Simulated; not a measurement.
# SiC (P6_3mc): Mg_i (void), q = 0

How does the lattice of SiC (P6_3mc) respond to Mg_i (void) at charge 0, and which states lie at the filling edge? The model is a cell of 108 host atoms with 1 Mg put in.

Program: an electronic-structure code. Level of theory: plane-wave PAW DFT, r2SCAN; relaxation and single points of a defect supercell. Results are calculated unless marked as measured.

## 1. Set-up

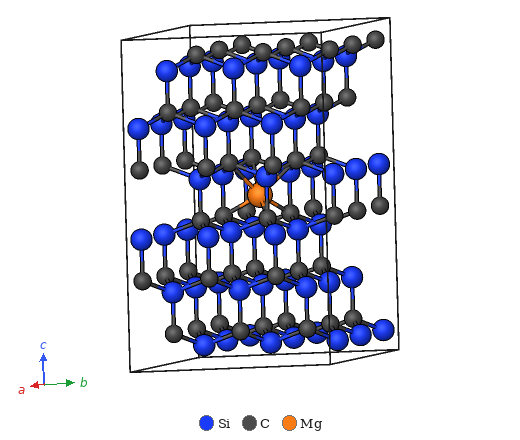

Start, viewed slightly off an axis; silicon blue, carbon dark grey, magnesium orange.

The cell holds 109 atoms: 54 Si, 54 C and 1 Mg. Cell: a = 9.236 Å, b = 9.236 Å, c = 15.108 Å, α = 90.0°, β = 90.0°, γ = 120.0°. It derives from SiC (space group P6_3mc). Nearest the centre at fractional (0.111, 0.222, 0.437): Mg109 at 0.00 Å, Si5 at 2.01 Å, Si53 at 2.01 Å, Si17 at 2.01 Å, C8 at 2.01 Å, C56 at 2.01 Å, C20 at 2.01 Å, Si74 at 2.37 Å.

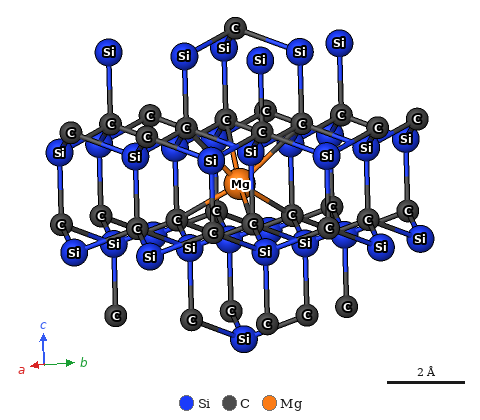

The atoms within 5 Å of the centre.

Known beforehand: the electronic dielectric constant, (7.09, 7.09, 7.35), and the static one, (10.43, 10.43, 10.95), computed on the host (DFPT, PBEsol, on the r2SCAN cell), and a cell off the functional's own equilibrium shifts the ionic part.

The cell's shortest repeat is 9.2 Å.

## 2. Relaxing the atoms, r2SCAN

Random displacements of about 0.05 Å break the site symmetry at the start, so that the relaxation can reach a distorted minimum if there is one. Forces are taken at one point at (¼, ¼, ¼).

The input, q0.relax/input.yaml:

```yaml
crystal:
  lattice:
    - [3.07866498, 0.0, 0.0]
    - [-1.53933249, 2.66620208, 0.0]
    - [0.0, 0.0, 15.1078644]
  atoms:
    - { symbol: Si, position: [0.33333333, 0.66666667, 0.8329854] }
    - { symbol: Si, position: [0.66666667, 0.33333333, 0.3329854] }
    - { symbol: Si, position: [0.66666667, 0.33333333, 0.66650102] }
    - { symbol: Si, position: [0.33333333, 0.66666667, 0.16650102] }
    - { symbol: Si, position: [0.0, 0.0, 0.49972248] }
    - { symbol: Si, position: [0.0, 0.0, 0.99972248] }
    - { symbol: C, position: [0.0, 0.0, 0.87436694] }
    - { symbol: C, position: [0.0, 0.0, 0.37436694] }
    - { symbol: C, position: [0.33333333, 0.66666667, 0.70799668] }
    - { symbol: C, position: [0.66666667, 0.33333333, 0.20799668] }
    - { symbol: C, position: [0.66666667, 0.33333333, 0.54152848] }
    - { symbol: C, position: [0.33333333, 0.66666667, 0.04152848] }
  supercell: [3, 3, 1]
  defects:
    - { interstitial: { symbol: Mg, position: [0.111111, 0.222222, 0.437048] } }
basis:
  ecutwfc: 500
  xc_grid: 2
hamiltonian:
  xc: r2scan
  pseudopotentials: { kind: paw, paw: { folder: soft_1 } }
kpoints:
  mp_grid: { grid: [1, 1, 1], shift: [0.25, 0.25, 0.25] }
scf:
  occupations: { method: fixed }
  max_iter: 100
output:
  forces: true
  charged_corrections:
    epsilon: [7.09, 7.09, 7.35]
    static_epsilon: [10.43, 10.43, 10.95]
relax:
  f_tol: 0.02
  max_steps: 80
  random_displacement: { amplitude: 0.05, seed: 440 }
checkpoint:
  write: "../q0.relax.run"
  compress: false
  write_wavefunctions: true
  write_every: 100000
```

Run with:

```sh
> dft run input.yaml --threads 4 --pin off --max-ram 15073MiB --backend cpu --events-out ev --progress --plain --runs-dir out
```

Numbers of over 12 decimals in the logs are rounded to 6 here.

The program printed:

```text
[... repeated set-up lines and file paths are left out, and long positions are rounded to six places ...]
Engine: dft, aarch64-unknown-linux-gnu
Pseudopotentials: kind: paw
Pseudopotential: Si, paw, valence charge 4, recommended cutoff 500 eV (meta_gga), soft_1/Si.paw
Pseudopotential: C, paw, valence charge 4, recommended cutoff 500 eV (meta_gga), soft_1/C.paw
Pseudopotential: Mg, paw, valence charge 10, recommended cutoff 500 eV (meta_gga), soft_1/Mg.paw
Functional definition: r2SCAN
  parameter k0 = 0.174
  parameter k1 = 0.065
  parameter a1 = 4.9479
  exchange = r2scan_x(k0 = k0, k1 = k1, a1 = a1)
  correlation = r2scan_c
Crystal: 109 atoms, lattice volume = 1116.095 Å³
Basis set: ecut = 500 eV, 28399 PW (Γ), exchange–correlation on 144×144×240 points (8 copies of the dense FFT grid, shifted against one another)
Bands: 330, of which v1, the nominal top of the filled ones, is band 221 counted from 1 (220 counted from 0)
Symmetry: 1 space group operations
k-points: 1
Non-local potential: Si, projectors of the file, l = 0: 2, l = 1: 2, l = 2: 1
Non-local potential: C, projectors of the file, l = 0: 2, l = 1: 2, l = 2: 1
Non-local potential: Mg, projectors of the file, l = 0: 3, l = 1: 2, l = 2: 1
PAW form: soft (Blöchl's): semilocal exchange-correlation on the pseudo side does not see the compensation charge
PAW frozen core: Si, regenerated for the run's functional (the file was generated under x = pbe(κ = 0.804, μ = 0.219515), c = pbe(β = 0.066725))
PAW frozen core: C, regenerated for the run's functional (the file was generated under x = pbe(κ = 0.804, μ = 0.219515), c = pbe(β = 0.066725))
PAW frozen core: Mg, regenerated for the run's functional (the file was generated under x = pbe(κ = 0.804, μ = 0.219515), c = pbe(β = 0.066725))
PAW one-centre angular grid: Si, 302 points (default); XC on 160 Gauss nodes
PAW one-centre angular grid: C, 302 points (default); XC on 219 of its mesh's 2255 points in the sphere
PAW one-centre angular grid: Mg, 302 points (default); XC on 224 Gauss nodes
Initial density: superposition of atomic densities (chi_scale 0.1, normalization cell, long waves kept (reshape's long-wave potential 0.40 eV rms))
Initial wavefunctions: pseudopotential atomic-orbital guess
Functional: x = r2scan, c = r2scan; τ floored in thin density (d = 2e-4 eV/Å³)
SCF iter   1: F=—  HF=-50106.784364 eV  |F-HF|=—  |Δ(HF+E_count)|=         —  Δρ=1.32e-1  dr2=2.46e2  dr2_τ=2.73e1  ethr=3.10e-3  ⟨swp⟩=5.0  Hψ=1121  notcnv=0  defer=105
preconditioner: auto → Resta (q_TF=auto, 2.338 Å⁻¹)  ε∞=3.9  [insulator: Δε(μ)=0.663 eV  Ē_g=13.624 eV  n_scr=244 (ndim 8)  ℏωp=23.2 eV  f_vac=0.000  ε∞_Penn≈3.9]
SCF iter   2: F=—  HF=-50046.534276 eV  |F-HF|=—  |Δ(HF+E_count)|=    6.03e1  Δρ=4.88e-2  dr2=2.64e1  dr2_τ=2.68e0  ethr=3.10e-3  ⟨swp⟩=3.0  Hψ=684  notcnv=0  defer=106
SCF iter   3: F=—  HF=-50048.174243 eV  |F-HF|=—  |Δ(HF+E_count)|=    1.64e0  Δρ=1.96e-2  dr2=6.64e0  dr2_τ=1.02e-1  ethr=3.10e-3  ⟨swp⟩=3.0  Hψ=775  notcnv=0  defer=106
SCF iter   4: F=—  HF=-50048.473861 eV  |F-HF|=—  |Δ(HF+E_count)|=   3.00e-1  Δρ=8.39e-3  dr2=4.22e0  dr2_τ=3.53e-2  ethr=1.50e-3  ⟨swp⟩=3.0  Hψ=659  notcnv=0  defer=107
SCF iter   5: F=—  HF=-50048.228610 eV  |F-HF|=—  |Δ(HF+E_count)|=   2.45e-1  Δρ=2.23e-3  dr2=1.43e-1  dr2_τ=1.91e-3  ethr=9.54e-4  ⟨swp⟩=3.0  Hψ=229  notcnv=0  defer=107
SCF iter   6: F=—  HF=-50048.241099 eV  |F-HF|=—  |Δ(HF+E_count)|=   1.25e-2  Δρ=7.28e-4  dr2=1.63e-2  dr2_τ=2.48e-4  ethr=3.22e-5  ⟨swp⟩=4.0  Hψ=357  notcnv=0  defer=107
SCF iter   7: F=—  HF=-50048.242164 eV  |F-HF|=—  |Δ(HF+E_count)|=   1.07e-3  Δρ=2.36e-4  dr2=3.15e-3  dr2_τ=2.83e-5  ethr=3.69e-6  ⟨swp⟩=3.0  Hψ=338  notcnv=0  defer=107
SCF iter   8: F=—  HF=-50048.241750 eV  |F-HF|=—  |Δ(HF+E_count)|=   4.14e-4  Δρ=1.01e-4  dr2=9.32e-4  dr2_τ=3.79e-6  ethr=7.13e-7  ⟨swp⟩=2.0  Hψ=339  notcnv=0  defer=107
SCF iter   9: F=—  HF=-50048.241710 eV  |F-HF|=—  |Δ(HF+E_count)|=   3.99e-5  Δρ=2.71e-5  dr2=2.05e-5  dr2_τ=4.78e-7  ethr=2.11e-7  ⟨swp⟩=2.0  Hψ=350  notcnv=0  defer=107
SCF iter  10: F=-50048.241705 eV  HF=-50048.241709 eV  |F-HF|=3.65e-6  |Δ(HF+E_count)|=   1.10e-6  Δρ=8.58e-6  dr2=4.19e-6  dr2_τ=1.17e-7  ethr=2.26e-9  ⟨swp⟩=5.0  Hψ=940  notcnv=0
SCF 1 converged in 10 iterations: F = -50048.241705 eV  dr2 = 4.19e-6
  greatest PAW one-centre occupation: 1.000 electrons in one spin orbital (limit 2), on the Mg atom at site 108 (counted from 0), in its partial waves of l = 0
relax step   1: F+E_penalty+E_count = -50048.24170549 eV  Δ(F+E_penalty+E_count) = +0.000e0 eV  max|allowed force component| = 8.456e0 eV/Å  Δτ_max = 0.0000 Å  (10 SCF iters, dr2 threshold 1.00e-5 eV, accepted)
[... the SCF cycles and remarks between the steps are left out from here to the last step ...]
relax step   2: F+E_penalty+E_count = -50053.74198683 eV  Δ(F+E_penalty+E_count) = -5.500e0 eV  max|allowed force component| = 2.381e0 eV/Å  Δτ_max = 0.1955 Å  (7 SCF iters, dr2 threshold 1.00e-4 eV, accepted)
relax step   3: F+E_penalty+E_count = -50054.81633918 eV  Δ(F+E_penalty+E_count) = -1.074e0 eV  max|allowed force component| = 5.942e-1 eV/Å  Δτ_max = 0.1123 Å  (6 SCF iters, dr2 threshold 1.00e-4 eV, accepted)
relax step   4: F+E_penalty+E_count = -50054.75886001 eV  Δ(F+E_penalty+E_count) = +5.748e-2 eV  max|allowed force component| = 9.808e-1 eV/Å  Δτ_max = 0.1321 Å  (6 SCF iters, dr2 threshold 2.21e-5 eV, rejected (line search))
relax step   5: F+E_penalty+E_count = -50054.87004253 eV  Δ(F+E_penalty+E_count) = -5.370e-2 eV  max|allowed force component| = 1.075e-1 eV/Å  Δτ_max = 0.0521 Å  (8 SCF iters, accepted)
relax step   6: F+E_penalty+E_count = -50054.87259587 eV  Δ(F+E_penalty+E_count) = -2.553e-3 eV  max|allowed force component| = 5.852e-2 eV/Å  Δτ_max = 0.0041 Å  (6 SCF iters, dr2 threshold 7.22e-7 eV, accepted)
relax step   7: F+E_penalty+E_count = -50054.87588111 eV  Δ(F+E_penalty+E_count) = -3.285e-3 eV  max|allowed force component| = 6.615e-2 eV/Å  Δτ_max = 0.0112 Å  (7 SCF iters, accepted)
relax step   8: F+E_penalty+E_count = -50054.87759482 eV  Δ(F+E_penalty+E_count) = -1.714e-3 eV  max|allowed force component| = 7.331e-2 eV/Å  Δτ_max = 0.0044 Å  (6 SCF iters, dr2 threshold 1.30e-6 eV, accepted)
relax step   9: F+E_penalty+E_count = -50054.88015661 eV  Δ(F+E_penalty+E_count) = -2.562e-3 eV  max|allowed force component| = 7.801e-2 eV/Å  Δτ_max = 0.0134 Å  (6 SCF iters, dr2 threshold 5.38e-6 eV, accepted)
relax step  10: F+E_penalty+E_count = -50054.86436007 eV  Δ(F+E_penalty+E_count) = +1.580e-2 eV  max|allowed force component| = 1.958e-1 eV/Å  Δτ_max = 0.0319 Å  (6 SCF iters, dr2 threshold 6.09e-6 eV, rejected (line search))
relax step  11: F+E_penalty+E_count = -50054.88143185 eV  Δ(F+E_penalty+E_count) = -1.275e-3 eV  max|allowed force component| = 2.650e-2 eV/Å  Δτ_max = 0.0159 Å  (7 SCF iters, accepted)
SCF iter   1: F=—  HF=-50054.882014 eV  |F-HF|=—  |Δ(HF+E_count)|=         —  Δρ=1.76e-4  dr2=4.06e-4  dr2_τ=3.40e-4  ethr=8.57e-7  ⟨swp⟩=5.0  Hψ=627  notcnv=0  defer=107
SCF iter   2: F=—  HF=-50054.881972 eV  |F-HF|=—  |Δ(HF+E_count)|=   4.23e-5  Δρ=9.66e-5  dr2=1.05e-4  dr2_τ=7.58e-7  ethr=9.18e-8  ⟨swp⟩=2.0  Hψ=501  notcnv=0  defer=107
SCF iter   3: F=—  HF=-50054.881949 eV  |F-HF|=—  |Δ(HF+E_count)|=   2.27e-5  Δρ=3.17e-5  dr2=1.48e-4  dr2_τ=4.71e-7  ethr=2.37e-8  ⟨swp⟩=2.0  Hψ=388  notcnv=0  defer=105
SCF iter   4: F=—  HF=-50054.881969 eV  |F-HF|=—  |Δ(HF+E_count)|=   1.98e-5  Δρ=1.29e-5  dr2=2.90e-6  dr2_τ=6.26e-8  ethr=2.37e-8  ⟨swp⟩=2.0  Hψ=298  notcnv=0  defer=105
SCF iter   5: F=—  HF=-50054.881516 eV  |F-HF|=—  |Δ(HF+E_count)|=   4.53e-4  Δρ=4.02e-6  dr2=1.23e-7  dr2_τ=4.42e-9  ethr=6.56e-10  ⟨swp⟩=2.0  Hψ=350  notcnv=0  defer=105
SCF iter   6: F=-50054.881516 eV  HF=-50054.881516 eV  |F-HF|=8.59e-10  |Δ(HF+E_count)|=   7.06e-8  Δρ=8.85e-7  dr2=9.13e-9  dr2_τ=1.06e-9  ethr=2.26e-11  ⟨swp⟩=4.0  Hψ=950  notcnv=0
SCF 12 converged in 6 iterations: F = -50054.881516 eV  dr2 = 9.13e-9
relax step  12: F+E_penalty+E_count = -50054.88151647 eV  Δ(F+E_penalty+E_count) = -8.462e-5 eV  max|allowed force component| = 1.526e-2 eV/Å  Δτ_max = 0.0018 Å  (6 SCF iters, accepted)
NSCF: frozen V_eff on 1 k-points
the band table was solved once a step of the walk had ended and its energy, with any forces and stress, was formed, with the checks that follow a solve (1777 applications of the Hamiltonian). They found nothing against the state; [...]
iter 1 solved again at ethr=2.09e-12 eV; its pass at ethr=3.10e-3 eV (dr2=9.24e-9 eV) is discarded
SCF iter   1: F=—  HF=-50054.881516 eV  |F-HF|=—  |Δ(HF+E_count)|=         —  Δρ=8.86e-7  dr2=9.16e-9  dr2_τ=1.06e-9  ethr=2.09e-12  ⟨swp⟩=2.0  Hψ=1123  notcnv=0
SCF iter   2: F=-50054.881516 eV  HF=-50054.881516 eV  |F-HF|=1.13e-9  |Δ(HF+E_count)|=  8.51e-10  Δρ=4.61e-7  dr2=2.07e-9  dr2_τ=8.14e-11  ethr=2.07e-12  ⟨swp⟩=3.0  Hψ=701  notcnv=0
SCF 13 converged in 2 iterations: F = -50054.881516 eV  dr2 = 2.07e-9
NSCF: frozen V_eff on 1 k-points
the band table was solved once a step of the walk had ended and its energy, with any forces and stress, was formed, with the checks that follow a solve (1059 applications of the Hamiltonian). They found nothing against the state; [...]
SCF converged after 2 iterations
Free energy (F): -50054.881516 eV
Harris-Foulkes:  -50054.881516 eV  (|F-HF|=1.13e-9)
Internal energy: -50054.881516 eV  (E = F + TS)
E sigma→0 (E₀):  -50054.881516 eV
Fermi energy:    12.216962 eV
--- Per-component energies (eV) ---
  E_band       = 1097.021169
  E_kinetic    = 7301.636008
  E_local      = -7233.300758  (includes V_loc(G=0)·N_el)
  E_nonlocal   = 2576.574309
  E_hartree    = 2560.897786
  E_xc         = -5511.553226
  E_vxc        = -6411.146092  (∫ρ·V_xc dr)
  E_paw        = -33776.477273  (= ΣΔE_a)
  E_vpaw       = -557.682993  (= ΣTr[D̂ρ^β])
  E_aug_tail   = 0.000781  (compensation charges beyond the density's cutoff)
  E_vtau       = 299.144310  (kinetic-family band-sum trace: ∫τ·v_τ [+ j·A + Jᵃ·Aᵃ] dr)
  E_ewald      = -15967.167759
  E_core_change = -5.491385  (= ΣΔE_core)
  E_smearing   = -0.000000  (= −TS)
  E_closure    = 0.000000  (closes the sum)
  Σ components = -50054.881516   (vs F -50054.881516, Δ=0.00e0)
--- Forces (eV/Å), atoms counted from 1 ---
  atom   1  Si     0.00487386    -0.00115638    -0.00104604
  atom   2  Si    -0.00939382     0.00472890    -0.00398026
  [... 2 atoms left out ...]
  atom   5  Si    -0.00534124    -0.00621952    -0.00597670
  [... 2 atoms left out ...]
  atom   8  C     -0.00188465     0.01339704     0.00384986
  [... 5 atoms left out ...]
  atom  14  Si    -0.00147056     0.00400277     0.00621083
  [... 2 atoms left out ...]
  atom  17  Si     0.00266313    -0.00074085     0.00654751
  [... 2 atoms left out ...]
  atom  20  C     -0.00983107     0.01229695    -0.00385352
  [... 32 atoms left out ...]
  atom  53  Si     0.00008959     0.00609082    -0.00594203
  [... 2 atoms left out ...]
  atom  56  C     -0.00104479     0.00825563     0.00344961
  [... 17 atoms left out ...]
  atom  74  Si    -0.00364619    -0.00165686     0.00776906
  [... 34 atoms left out ...]
  atom 109  Mg     0.01466771    -0.01027770    -0.00455987
  max |Σ_I F_I| component: 5.00e-2 eV/Å
--- Band table (eV) ---
  k-point 0: bands = ["-68.3642", "-33.5127", "-33.5048", "-33.5007", [... 322 left out ...] "18.2336", "18.2807", "18.3199", "18.3372"]
--- Relaxed structure (12 steps of the walk, 10 accepted, 0 SCFs on fresh bases) ---
  F+E_penalty+E_count = -50054.88151647 eV   max|allowed force component| = 1.526e-2 eV/Å
  atoms:
    - { symbol: Si, position: [0.110526, 0.219501, 0.833402] }
    - { symbol: Si, position: [0.227948, 0.108917, 0.327936] }
    [... 2 atoms left out ...]
    - { symbol: Si, position: [-0.010097, -0.020165, 0.508732] }
    [... 2 atoms left out ...]
    - { symbol: C, position: [-0.002117, 0.000509, 0.374486] }
    [... 5 atoms left out ...]
    - { symbol: Si, position: [0.228273, 0.459165, 0.328082] }
    [... 2 atoms left out ...]
    - { symbol: Si, position: [-0.011698, 0.345118, 0.508640] }
    [... 2 atoms left out ...]
    - { symbol: C, position: [-0.001230, 0.339383, 0.374842] }
    [... 32 atoms left out ...]
    - { symbol: Si, position: [0.354599, 0.344060, 0.509293] }
    [... 2 atoms left out ...]
    - { symbol: C, position: [0.337315, 0.339883, 0.374913] }
    [... 17 atoms left out ...]
    - { symbol: Si, position: [0.877933, 0.108773, 0.327890] }
    [... 34 atoms left out ...]
    - { symbol: Mg, position: [0.111344, 0.225447, 0.435181] }
```

The job ended after 6.8 min (4 threads of Arm Neoverse V1, shared host; peak memory 3 GiB).

The steps of the relaxation:

```tsv
step	energy less that of the first step (eV)	largest force component (eV/Å)
1	0.0000	8.4563
2	-5.5003	2.3812
3	-6.5746	0.5942
4	-6.5172	0.9808
5	-6.6283	0.1075
6	-6.6309	0.0585
7	-6.6342	0.0661
8	-6.6359	0.0733
9	-6.6385	0.0780
10	-6.6227	0.1958
11	-6.6397	0.0265
12	-6.6398	0.0153
```

Relaxation steps 4, 10 were tried and not accepted.

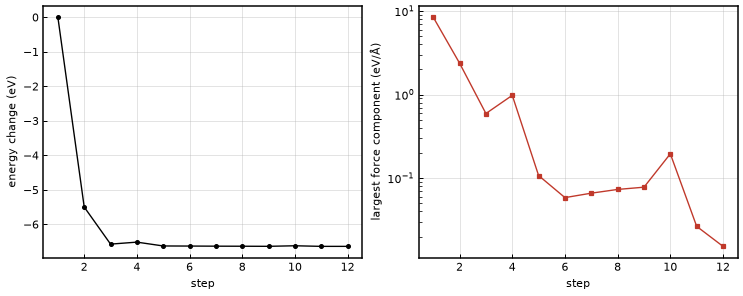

Energy and largest force along the relaxation.

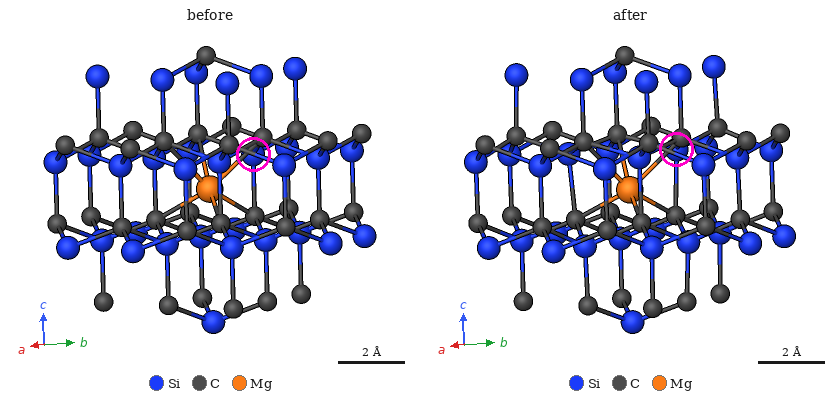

Before and after: the atoms that start within 5 Å of the centre. Si17, which moves most, is ringed if it is among them.

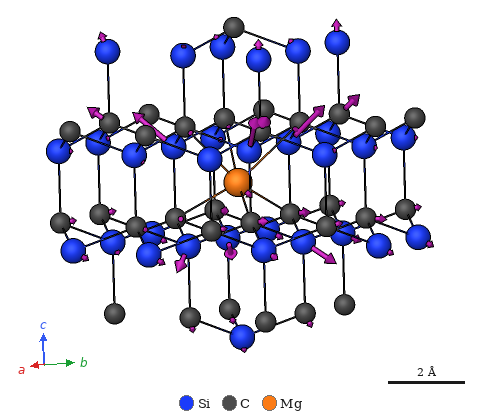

Displacements in the relaxation from the typed sites near the centre, exaggerated, the mean shift taken out; the longest in the cell stands for 0.23 Å.

The atoms that moved most (Å, from the sites as typed, ahead of the random displacement, the mean shift of all atoms taken out):

```tsv
atom	dx	dy	dz	length
Si17	-0.161	0.094	0.130	0.228
Si53	0.148	0.086	0.140	0.222
Si5	0.001	-0.161	0.132	0.208
Si14	-0.011	0.118	-0.078	0.142
Si74	-0.089	-0.019	-0.081	0.122
C95	-0.078	0.048	0.062	0.111
Si2	0.065	-0.018	-0.081	0.105
C59	0.070	0.048	0.055	0.101
```

The largest force component ends at 0.0153 eV/Å, within the tolerance of 0.02 eV/Å. The energy fell by 6.64 eV, counted from the randomly displaced start.

Neighbours of Mg109 at the end:

```tsv
atom	distance (Å)
C8	2.019
C56	2.024
C20	2.028
Si17	2.236
Si53	2.245
Si5	2.257
C23	2.359
C83	2.385
C11	2.394
```

(Part 1 of 2 ends here.)

[Logs are printed without paths, hosts, clocks, repeated set-up lines and the standing remarks that a program may print on its own settings, such as how far it seeks lower states.]

[Hosts, paths, dates, database ids (printed as entryN), source tags and the programs' standing remarks are cut or masked in the printed files.]

[A defect's name tells the site on which it was built; relaxed atoms can leave that site.]

[For some hosts the program warned that the k-mesh of the response run may be too coarse for force constants and the static dielectric constant; such warnings are not shown here.]
